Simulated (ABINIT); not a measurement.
# Bands of AlP along high-symmetry lines

AlP in the hexagonal space group P6₃mc, a = 3.863 Å and c = 6.341 Å. The plot shows bands taken from an LDA calculation by ABINIT (a plane-wave cutoff of 490 eV). Dots are the computed points. Zero is the top of the valence band.

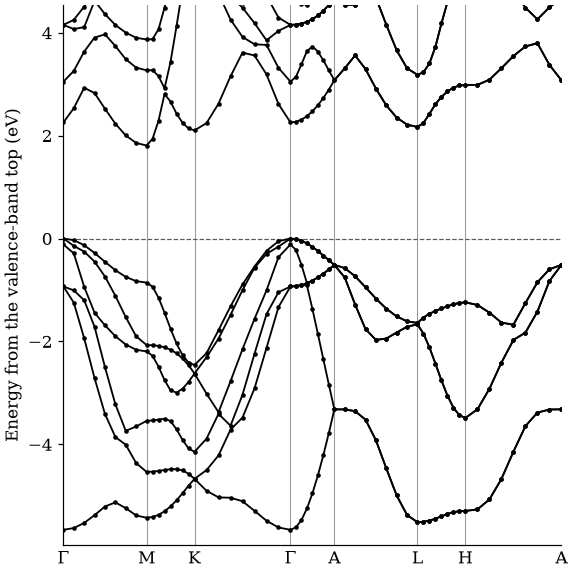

**Where on the path does the valence band peak?** At Γ.

**Where does the lowest empty state lie?** At M.

**Is the gap on this path direct, and how large is it?** Indirect, 1.81 eV; the smallest vertical gap is 2.26 eV.

LDA as a rule gives too small a gap, so the measured one is probably larger. This is not the usual form of AlP, which has the space group F4̄3m.

Wall times in the study that this comes from, which may hold more runs than are used here (ABINIT, LDA, AlP, 4 atoms, cutoff 18 Ha), all on 4 MPI ranks of Arm Neoverse V1, shared host:

| run | k-mesh | wall time |
| --- | --- | --- |
| SCF | 6×6×4 | 7.7 s |
| bands | – | 11 s |

Each time is that of one step. Some steps read the files of earlier runs, which need not all be listed here.
